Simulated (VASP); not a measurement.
# Gap of ZrSe2, level by level, part 2 of 6

Which functional reproduces the measured band gap of ZrSe2, and what does it cost? LASPH is on for some levels and off for others; the table marks which. The start is a computed cell from the Materials Project.

VASP 6.6.1, plane waves and PAW; the level of theory is named at each step.

Still holding for the runs below: Spin-orbit coupling is off here; it would split degenerate levels.

So far, least gap on mesh and path (eV): step 2 (bands, level LDA, k 4×4×2) 0.289.

## 3. Bands with PBEsol, k 4×4×2

This step: PBEsol; plane waves and PAW (Zr_sv, Se) (VASP 6.6.1).

PBEsol restores the gradient expansion of exchange and is tuned for the cells of solids.

Input file INCAR:

```
SYSTEM = ZrSe2
PREC = Accurate
ENCUT = 400
EDIFF = 1E-06
NELM = 100
ISMEAR = 0
SIGMA = 0.02
LREAL = .FALSE.
ALGO = Normal
GGA = PS
NBANDS = 25
LORBIT = 11
LWAVE = .FALSE.
LCHARG = .FALSE.
KPAR = 4
```

Input file POSCAR:

```
ZrSe2
1.0
    3.8111525102      0.0000000000      0.0000000000
   -1.9055762551      3.3005548915      0.0000000000
    0.0000000000      0.0000000000      6.3999068900
Zr Se
1 2
Direct
    0.0000000000      0.0000000000      0.0000000000
    0.6666666700      0.3333333300      0.7558824100
    0.3333333300      0.6666666700      0.2441175900
```

Input file KPOINTS:

```
Automatic mesh
0
Gamma
4 4 2
0 0 0
```

Input file KPOINTS_OPT:

```
Line mode
16
Line-mode
Reciprocal
  0.00000000   0.00000000   0.00000000 GAMMA
  0.50000000   0.00000000   0.00000000 M

  0.50000000   0.00000000   0.00000000 M
  0.33333333   0.33333333   0.00000000 K

  0.33333333   0.33333333   0.00000000 K
  0.00000000   0.00000000   0.00000000 GAMMA

  0.00000000   0.00000000   0.00000000 GAMMA
  0.00000000   0.00000000   0.50000000 A

  0.00000000   0.00000000   0.50000000 A
  0.50000000   0.00000000   0.50000000 L

  0.50000000   0.00000000   0.50000000 L
  0.33333333   0.33333333   0.50000000 H

  0.33333333   0.33333333   0.50000000 H
  0.00000000   0.00000000   0.50000000 A

  0.50000000   0.00000000   0.50000000 L
  0.50000000   0.00000000   0.00000000 M

  0.33333333   0.33333333   0.00000000 K
  0.33333333   0.33333333   0.50000000 H
```

Potentials, in the order of the species: Zr_sv and Se (PBE family, release 64).

Run with:

```console
$ mpirun -np 4 vasp_std
```

Numbers of over 12 decimals in the logs are rounded to 6 here.

The program printed:

```text
[banner, memory and clock lines left out]
running    4 mpi-ranks, on    1 nodes
 distrk:  each k-point on    1 cores,    4 groups
 distr:  one band on    1 cores,    1 groups

 POSCAR found type information on POSCAR ZrSe
 POSCAR found :  2 types and       3 ions
 [... a notice as in an earlier step ...]

 LDA part: xc-table for (Slater+PW92), standard interpolation
 POSCAR, INCAR and KPOINTS ok, starting setup
 FFT: planning ... GRIDC
 FFT: planning ... GRID_SOFT
 FFT: planning ... GRID
 WAVECAR not read
 entering main loop
       N       E                     dE             d eps       ncg     rms          rms(c)
DAV:   1     0.139679254132E+03    0.13968E+03   -0.97048E+03   400   0.713E+02
DAV:   2    -0.143916303091E+02   -0.15407E+03   -0.14919E+03   497   0.202E+02
DAV:   3    -0.221624693468E+02   -0.77708E+01   -0.76855E+01   590   0.406E+01
DAV:   4    -0.224205515493E+02   -0.25808E+00   -0.25771E+00   560   0.597E+00
DAV:   5    -0.224241695453E+02   -0.36180E-02   -0.36179E-02   547   0.688E-01    0.132E+01
DAV:   6    -0.207556620233E+02    0.16685E+01   -0.34698E+00   429   0.924E+00    0.526E+00
DAV:   7    -0.206703798939E+02    0.85282E-01   -0.29556E-01   457   0.269E+00    0.248E+00
DAV:   8    -0.206604062497E+02    0.99736E-02   -0.55579E-02   514   0.120E+00    0.436E-01
DAV:   9    -0.206604712133E+02   -0.64964E-04   -0.62085E-03   451   0.443E-01    0.197E-01
DAV:  10    -0.206605956682E+02   -0.12445E-03   -0.63754E-04   477   0.141E-01    0.704E-02
DAV:  11    -0.206605945668E+02    0.11014E-05   -0.25638E-05   516   0.248E-02    0.237E-02
DAV:  12    -0.206606084758E+02   -0.13909E-04   -0.22728E-05   427   0.209E-02    0.734E-03
DAV:  13    -0.206606094988E+02   -0.10230E-05   -0.61874E-07   414   0.355E-03    0.295E-03
DAV:  14    -0.206606098477E+02   -0.34884E-06   -0.82726E-07   378   0.368E-03
   1 F= -.20660610E+02 E0= -.20660610E+02  d E =-.638586E-21
 Start KPOINTS_OPT (optional k-point list driver)
k-point batch [1-8\144]
       N       E                     dE             ncg
DAV:   1    -0.658062953045E+03   -0.15815E+04      400
DAV:   2    -0.190805799973E+04   -0.12500E+04      537
DAV:   3    -0.197287338221E+04   -0.64815E+02      653
DAV:   4    -0.197374140146E+04   -0.86802E+00      520
DAV:   5    -0.197374930270E+04   -0.79012E-02      582
DAV:   6    -0.197374945683E+04   -0.15413E-03      552
DAV:   7    -0.197374946388E+04   -0.70586E-05      504
DAV:   8    -0.197374946435E+04   -0.46240E-06      360
[...]
k-point batch [137-144\144]
       N       E                     dE             ncg
DAV:   1    -0.924129167119E+03   -0.71039E+04      416
DAV:   2    -0.198858665907E+04   -0.10645E+04      494
DAV:   3    -0.204486825420E+04   -0.56282E+02      668
DAV:   4    -0.204586236392E+04   -0.99411E+00      447
DAV:   5    -0.204588043544E+04   -0.18072E-01      555
DAV:   6    -0.204588058169E+04   -0.14625E-03      485
DAV:   7    -0.204588058617E+04   -0.44772E-05      423
DAV:   8    -0.204588058635E+04   -0.17867E-06      348
```

Run time: 18 s. Hardware: 4 MPI ranks of Intel Xeon 6975P-C (Granite Rapids), shared host; peak memory 0.7 GiB.

Parts of OUTCAR (step 3):

```text
The static configuration has the point symmetry D_3d.

 Found      8 irreducible k-points:

   NELECT =      24.0000    total number of electrons

 E-fermi :   3.8519

 k-point     1 :       0.0000    0.0000    0.0000
  band No.  band energies     occupation
    ...
      8       1.0993      2.00000
      9       1.0993      2.00000
     10       3.5992      2.00000
     11       3.7230      2.00000
     12       3.7230      2.00000
     13       4.7306      0.00000
     14       4.7306      0.00000
     15       5.2173      0.00000
     16       8.0684      0.00000
     17       8.0684      0.00000
    ...

 k-point     2 :       0.2500   -0.0000    0.0000
  band No.  band energies     occupation
    ...
      8       0.5599      2.00000
      9       1.0654      2.00000
     10       1.3140      2.00000
     11       2.6805      2.00000
     12       3.1282      2.00000
     13       4.5399      0.00000
     14       5.8023      0.00000
     15       5.9548      0.00000
     16       7.8102      0.00000
     17       8.1414      0.00000
    ...

  Total       -1.0183110     -1.0183110     -0.7227892     -0.0000000      0.0000000     -0.0000000
  in kB      -20.2662812    -20.2662812    -14.3848486     -0.0000000      0.0000000     -0.0000000
  external PRESSURE =     -18.3058036 kB  Pullay stress =       0.0000000 kB

 POSITION                                       TOTAL-FORCE (eV/Angst)
 -----------------------------------------------------------------------------------
      0.00000      0.00000      0.00000         0.000000      0.000000      0.000000
      1.90558      1.10018      4.83758         0.000000     -0.000000      0.121499
     -0.00000      2.20037      1.56233        -0.000000      0.000000     -0.121499
 -----------------------------------------------------------------------------------
    total drift:                                0.000000      0.000000      0.000000

  FREE ENERGIE OF THE ION-ELECTRON SYSTEM (eV)
  ---------------------------------------------------
  free  energy   TOTEN  =       -20.6606098477 eV

  energy  without entropy=      -20.6606098477  energy(sigma->0) =      -20.66060985

 total charge
# of ion       s       p       d       tot
------------------------------------------
    1        2.167   6.006   1.439   9.612
    2        1.460   2.396   0.026   3.882
    3        1.460   2.396   0.026   3.882
--------------------------------------------------
tot          5.087  10.798   1.491  17.376

[... 8 parts as in an earlier step ...]

[... 5 further parts left out ...]
```

The PAW data sets were made with PBE, which is usual practice but a small mismatch for other functionals.

Numbers from this step:

```
SCF cycles                        : 14
free energy (TOTEN)               : -20.66 eV
Fermi energy                      : 3.852 eV
pressure                          : -1.831 GPa
least gap on mesh and path        : 0.3299 eV
least direct gap on mesh and path : 1.007 eV
```

The electronic bands at the labelled points (eV, zero at the valence-band top; v1 is the highest filled band, c1 the lowest empty one):

| point | v4 | v3 | v2 | v1 | c1 | c2 | c3 | c4 |
| --- | --- | --- | --- | --- | --- | --- | --- | --- |
| Γ | -2.62 | -0.12 | 0.00 | 0.00 | 1.01 | 1.01 | 1.49 | 4.35 |
| M | -2.60 | -2.44 | -1.98 | -1.24 | 0.52 | 2.46 | 2.78 | 4.78 |
| K | -3.47 | -2.24 | -2.24 | -1.76 | 1.65 | 2.52 | 2.52 | 4.03 |
| Γ | -2.62 | -0.12 | 0.00 | 0.00 | 1.01 | 1.01 | 1.49 | 4.35 |
| A | -2.59 | -1.92 | -0.12 | -0.12 | 0.99 | 0.99 | 1.86 | 4.64 |
| L | -2.57 | -2.49 | -1.03 | -1.01 | 0.33 | 2.45 | 2.77 | 4.50 |
| H | -3.34 | -2.23 | -1.99 | -1.99 | 1.70 | 2.17 | 2.17 | 4.74 |
| A | -2.59 | -1.92 | -0.12 | -0.12 | 0.99 | 0.99 | 1.86 | 4.64 |
| jump to L | -2.57 | -2.49 | -1.03 | -1.01 | 0.33 | 2.45 | 2.77 | 4.50 |
| M | -2.60 | -2.44 | -1.98 | -1.24 | 0.52 | 2.46 | 2.78 | 4.78 |
| jump to K | -3.47 | -2.24 | -2.24 | -1.76 | 1.65 | 2.52 | 2.52 | 4.03 |
| H | -3.34 | -2.23 | -1.99 | -1.99 | 1.70 | 2.17 | 2.17 | 4.74 |

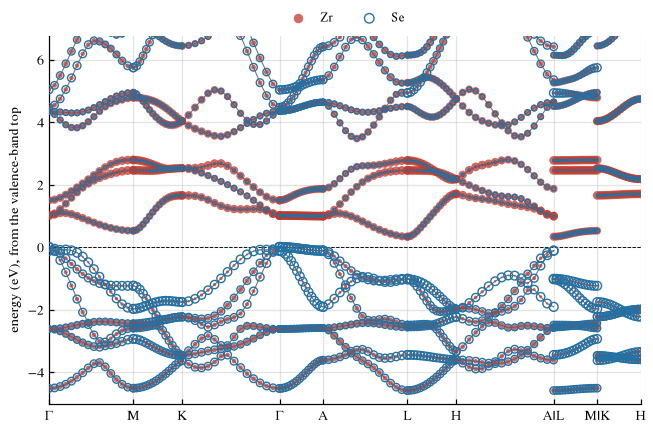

Electronic bands along the path; dots are coloured as in the legend, and their area grows with the weight.

Force by atom:

| atom | x (eV/Å) | y (eV/Å) | z (eV/Å) | size |
| --- | --- | --- | --- | --- |
| Zr1 | 0.000 | 0.000 | 0.000 | 0.000 |
| Se2 | 0.000 | 0.000 | 0.121 | 0.121 |
| Se3 | 0.000 | 0.000 | -0.121 | 0.121 |

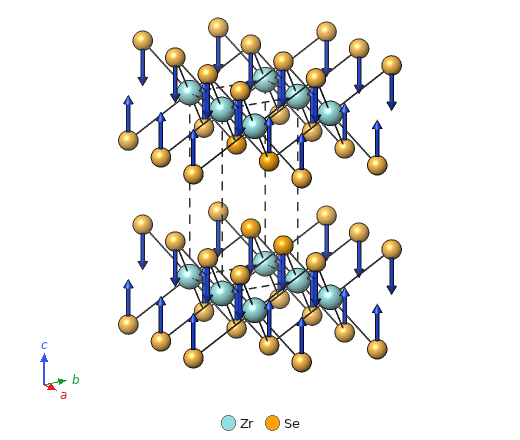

Force as arrows, the longest 0.121 eV/Å. 2×1×1 cells are drawn. Some periodic images of atoms are drawn too.

The gap is 0.33 eV, indirect, from Γ to L. Against LDA that is +0.04 eV; this run took 1.4 times the core time. The gap lies -0.87 eV from the measured 1.20 eV.

## 4. Bands with PBE, k 4×4×2

This step: PBE; plane waves and PAW (Zr_sv, Se) (VASP 6.6.1).

PBE, the usual starting point, adds the gradient of the density.

Edit INCAR of step 3 so:

```diff
@@ -9,3 +9,3 @@
 ALGO = Normal
-GGA = PS
+GGA = PE
 NBANDS = 25
```

POSCAR is that of step 3.

KPOINTS is that of step 3.

KPOINTS_OPT is that of step 3.

Run with:

```console
$ mpirun -np 4 vasp_std
```

The program printed:

```text
[banner, memory and clock lines left out]
running    4 mpi-ranks, on    1 nodes
[...]
LDA part: xc-table for (Slater+PW92), standard interpolation
 POSCAR, INCAR and KPOINTS ok, starting setup
[...]
entering main loop
       N       E                     dE             d eps       ncg     rms          rms(c)
DAV:   1     0.141583749333E+03    0.14158E+03   -0.97214E+03   400   0.714E+02
DAV:   2    -0.131731904785E+02   -0.15476E+03   -0.14979E+03   497   0.203E+02
DAV:   3    -0.209561936383E+02   -0.77830E+01   -0.76984E+01   598   0.406E+01
DAV:   4    -0.212169493372E+02   -0.26076E+00   -0.26038E+00   544   0.600E+00
[...]
DAV:  12    -0.194797386654E+02   -0.21606E-04   -0.32631E-05   427   0.252E-02    0.908E-03
DAV:  13    -0.194797401090E+02   -0.14435E-05   -0.93795E-07   453   0.438E-03    0.373E-03
DAV:  14    -0.194797406230E+02   -0.51408E-06   -0.12989E-06   403   0.484E-03
   1 F= -.19479741E+02 E0= -.19479741E+02  d E =-.114322E-37
 Start KPOINTS_OPT (optional k-point list driver)
k-point batch [1-8\144]
       N       E                     dE             ncg
DAV:   1    -0.636714602861E+03   -0.15602E+04      400
DAV:   2    -0.189163544251E+04   -0.12549E+04      537
DAV:   3    -0.195648080613E+04   -0.64845E+02      653
DAV:   4    -0.195735683154E+04   -0.87603E+00      520
DAV:   5    -0.195736506987E+04   -0.82383E-02      590
DAV:   6    -0.195736523331E+04   -0.16344E-03      544
DAV:   7    -0.195736524100E+04   -0.76875E-05      511
DAV:   8    -0.195736524150E+04   -0.50511E-06      376
[...]
k-point batch [137-144\144]
       N       E                     dE             ncg
DAV:   1    -0.902722360026E+03   -0.70825E+04      416
DAV:   2    -0.197117672899E+04   -0.10685E+04      494
DAV:   3    -0.202746666290E+04   -0.56290E+02      668
DAV:   4    -0.202847749082E+04   -0.10108E+01      447
DAV:   5    -0.202849651739E+04   -0.19027E-01      555
DAV:   6    -0.202849667266E+04   -0.15527E-03      486
DAV:   7    -0.202849667747E+04   -0.48109E-05      440
DAV:   8    -0.202849667766E+04   -0.18384E-06      348
```

It took 15 s on 4 MPI ranks; peak memory 0.72 GiB; 57 s of CPU time.

OUTCAR, selected parts (step 4):

```text
  Total        0.4791196      0.4791196      0.5814298     -0.0000000      0.0000000     -0.0000000
  in kB        9.5353709      9.5353709     11.5715343     -0.0000000      0.0000000     -0.0000000
  external PRESSURE =      10.2140920 kB  Pullay stress =       0.0000000 kB

 POSITION                                       TOTAL-FORCE (eV/Angst)
 -----------------------------------------------------------------------------------
      0.00000      0.00000      0.00000         0.000000      0.000000      0.000000
      1.90558      1.10018      4.83758         0.000000      0.000000     -0.091946
     -0.00000      2.20037      1.56233        -0.000000     -0.000000      0.091946
 -----------------------------------------------------------------------------------
    total drift:                                0.000000      0.000000      0.000000

  FREE ENERGIE OF THE ION-ELECTRON SYSTEM (eV)
  ---------------------------------------------------
  free  energy   TOTEN  =       -19.4797406230 eV

  energy  without entropy=      -19.4797406230  energy(sigma->0) =      -19.47974062

[... 2 parts as in an earlier step ...]

[... 1 further part left out ...]
[key lines of the parts left out:]
E-fermi :   4.0330
```

The electronic bands at the labelled points (eV, zero at the valence-band top; v1 is the highest filled band, c1 the lowest empty one):

| point | v4 | v3 | v2 | v1 | c1 | c2 | c3 | c4 |
| --- | --- | --- | --- | --- | --- | --- | --- | --- |
| Γ | -2.61 | -0.12 | 0.00 | 0.00 | 1.05 | 1.05 | 1.55 | 4.35 |
| M | -2.57 | -2.43 | -1.95 | -1.23 | 0.58 | 2.49 | 2.82 | 4.82 |
| K | -3.43 | -2.21 | -2.21 | -1.74 | 1.70 | 2.55 | 2.55 | 4.05 |
| Γ | -2.61 | -0.12 | 0.00 | 0.00 | 1.05 | 1.05 | 1.55 | 4.35 |
| A | -2.58 | -1.87 | -0.12 | -0.12 | 1.04 | 1.04 | 1.92 | 4.63 |
| L | -2.55 | -2.47 | -1.02 | -1.01 | 0.39 | 2.49 | 2.81 | 4.50 |
| H | -3.30 | -2.20 | -1.98 | -1.98 | 1.75 | 2.22 | 2.22 | 4.74 |
| A | -2.58 | -1.87 | -0.12 | -0.12 | 1.04 | 1.04 | 1.92 | 4.63 |
| jump to L | -2.55 | -2.47 | -1.02 | -1.01 | 0.39 | 2.49 | 2.81 | 4.50 |
| M | -2.57 | -2.43 | -1.95 | -1.23 | 0.58 | 2.49 | 2.82 | 4.82 |
| jump to K | -3.43 | -2.21 | -2.21 | -1.74 | 1.70 | 2.55 | 2.55 | 4.05 |
| H | -3.30 | -2.20 | -1.98 | -1.98 | 1.75 | 2.22 | 2.22 | 4.74 |

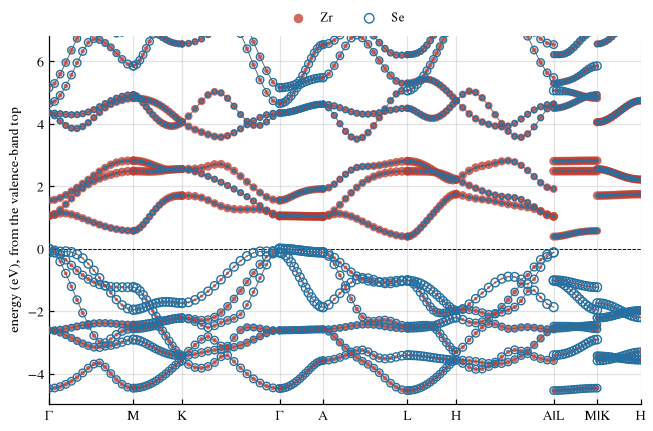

Electronic bands along the path; dots are coloured as in the legend, and their area grows with the weight.

The gap is 0.39 eV, indirect, from Γ to L. Against LDA that is +0.10 eV; the cost is about the same. The gap lies -0.81 eV from the measured 1.20 eV.

## 5. Bands with TB-mBJ, k 4×4×2

This step: TB-mBJ; plane waves and PAW (Zr_sv, Se) (VASP 6.6.1).

TB-mBJ is a local potential fitted to gaps: it costs far less than a hybrid but gives no energy.

Edit INCAR of step 4 so:

```diff
@@ -4,3 +4,3 @@
 EDIFF = 1E-06
-NELM = 100
+NELM = 150
 ISMEAR = 0
@@ -9,3 +9,4 @@
 ALGO = Normal
-GGA = PE
+METAGGA = MBJ
+LASPH = .TRUE.
 NBANDS = 25
```

POSCAR is that of step 4.

KPOINTS is that of step 4.

KPOINTS_OPT is that of step 4.

Run with:

```console
$ mpirun -np 4 vasp_std
```

The program printed:

```text
[banner, memory and clock lines left out]
running    4 mpi-ranks, on    1 nodes
[...]
[... a notice as in an earlier step ...]

 LDA part: xc-table for (None), standard interpolation
 POSCAR, INCAR and KPOINTS ok, starting setup
[...]
entering main loop
       N       E                     dE             d eps       ncg     rms          rms(c)
DAV:   1     0.572844852462E+03    0.57284E+03   -0.98752E+03   408   0.714E+02
DAV:   2     0.421832375155E+03   -0.15101E+03   -0.14624E+03   507   0.204E+02
DAV:   3     0.413364017823E+03   -0.84684E+01   -0.82705E+01   654   0.397E+01
DAV:   4     0.413188364637E+03   -0.17565E+00   -0.17510E+00   519   0.542E+00
[...]
DAV:  52     0.417137465621E+03   -0.38509E-05   -0.23998E-10   200   0.580E-05    0.569E-05
DAV:  53     0.417137467205E+03    0.15840E-05   -0.11095E-10   200   0.395E-05    0.361E-05
DAV:  54     0.417137467626E+03    0.42149E-06   -0.31372E-11   200   0.266E-05
   1 F= 0.41713747E+03 E0= 0.41713747E+03  d E =-.882021E-29
 Start KPOINTS_OPT (optional k-point list driver)
k-point batch [1-8\144]
       N       E                     dE             ncg
DAV:   1    -0.630581483646E+03   -0.15540E+04      400
DAV:   2    -0.190989365166E+04   -0.12793E+04      505
DAV:   3    -0.197477270094E+04   -0.64879E+02      653
DAV:   4    -0.197570676159E+04   -0.93406E+00      512
DAV:   5    -0.197571726499E+04   -0.10503E-01      599
DAV:   6    -0.197571749333E+04   -0.22834E-03      528
DAV:   7    -0.197571749508E+04   -0.17474E-05      528
DAV:   8    -0.197571749511E+04   -0.33540E-07      376
[...]
k-point batch [137-144\144]
       N       E                     dE             ncg
DAV:   1    -0.895415996694E+03   -0.70752E+04      416
DAV:   2    -0.198406228554E+04   -0.10886E+04      502
DAV:   3    -0.203975699749E+04   -0.55695E+02      686
DAV:   4    -0.204067419364E+04   -0.91720E+00      455
DAV:   5    -0.204068628884E+04   -0.12095E-01      562
DAV:   6    -0.204068636512E+04   -0.76281E-04      479
DAV:   7    -0.204068636680E+04   -0.16793E-05      503
DAV:   8    -0.204068636683E+04   -0.30892E-07      317
```

The job ended after 41 s (4 MPI ranks; peak memory 0.73 GiB).

Parts of OUTCAR (step 5):

```text
  Total        8.2048930      8.2048930      9.1661010     -0.0000000     -0.0000000      0.0000000
  in kB      163.2926219    163.2926219    182.4224462     -0.0000000     -0.0000000      0.0000000
  external PRESSURE =     169.6692300 kB  Pullay stress =       0.0000000 kB

 POSITION                                       TOTAL-FORCE (eV/Angst)
 -----------------------------------------------------------------------------------
      0.00000      0.00000      0.00000         0.000000      0.000000      0.000000
      1.90558      1.10018      4.83758        -0.000000      0.000000      1.613661
     -0.00000      2.20037      1.56233         0.000000     -0.000000     -1.613661
 -----------------------------------------------------------------------------------
    total drift:                                0.000000      0.000000      0.000000

  FREE ENERGIE OF THE ION-ELECTRON SYSTEM (eV)
  ---------------------------------------------------
  free  energy   TOTEN  =       417.1374676262 eV

  energy  without entropy=      417.1374676262  energy(sigma->0) =      417.13746763

[... 2 parts as in an earlier step ...]

[... 1 further part left out ...]
[key lines of the parts left out:]
E-fermi :   3.8379
```

This functional is a potential without an energy, so its energies, forces and stress mean nothing and are not read.

Electronic bands along the path, in eV, zero at the valence-band top; v1 is the highest filled band, c1 the lowest empty one:

| point | v4 | v3 | v2 | v1 | c1 | c2 | c3 | c4 |
| --- | --- | --- | --- | --- | --- | --- | --- | --- |
| Γ | -2.59 | -0.06 | 0.00 | 0.00 | 1.48 | 1.48 | 2.06 | 4.44 |
| M | -2.42 | -2.37 | -1.75 | -1.15 | 1.05 | 2.86 | 3.24 | 4.98 |
| K | -3.21 | -2.05 | -2.05 | -1.62 | 2.19 | 2.92 | 2.92 | 4.23 |
| Γ | -2.59 | -0.06 | 0.00 | 0.00 | 1.48 | 1.48 | 2.06 | 4.44 |
| A | -2.57 | -1.59 | -0.10 | -0.10 | 1.47 | 1.47 | 2.43 | 4.69 |
| L | -2.53 | -2.33 | -0.96 | -0.93 | 0.91 | 2.85 | 3.22 | 4.61 |
| H | -3.06 | -2.00 | -1.91 | -1.91 | 2.23 | 2.67 | 2.67 | 4.79 |
| A | -2.57 | -1.59 | -0.10 | -0.10 | 1.47 | 1.47 | 2.43 | 4.69 |
| jump to L | -2.53 | -2.33 | -0.96 | -0.93 | 0.91 | 2.85 | 3.22 | 4.61 |
| M | -2.42 | -2.37 | -1.75 | -1.15 | 1.05 | 2.86 | 3.24 | 4.98 |
| jump to K | -3.21 | -2.05 | -2.05 | -1.62 | 2.19 | 2.92 | 2.92 | 4.23 |
| H | -3.06 | -2.00 | -1.91 | -1.91 | 2.23 | 2.67 | 2.67 | 4.79 |

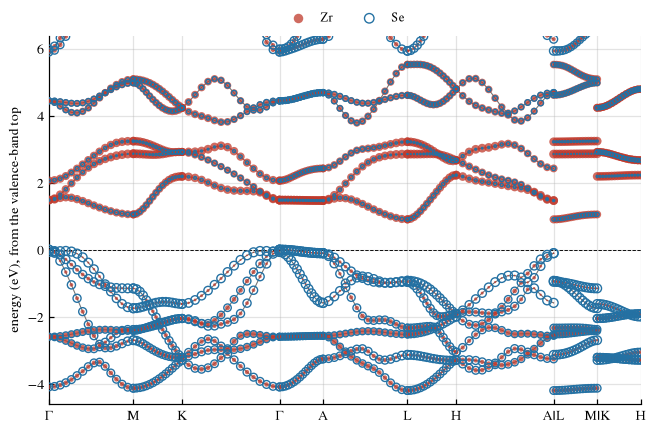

Electronic bands along the path; dots are coloured as in the legend, and their area grows with the weight.

The gap is 0.91 eV, indirect, from Γ to L. Against LDA that is +0.62 eV; this run took 3.2 times the core time. The gap lies -0.29 eV from the measured 1.20 eV.

[end of part 2 of 6]

[Lines on the potential files, build, host, timing and source positions are cut from VASP's logs without a mark.]

[Logs are printed without paths, hosts, clocks, repeated set-up lines and the standing remarks that a program may print on its own settings, such as how far it seeks lower states.]

[Hosts, paths, dates, database ids (printed as entryN), source tags and the programs' standing remarks are cut or masked in the printed files.]

[A measured line is paired with the nearest computed mode of its activity, which favours agreement.]

[In band tables of VASP the shares of atoms and orbitals are scaled to a sum of 1 inside the atoms' spheres.]
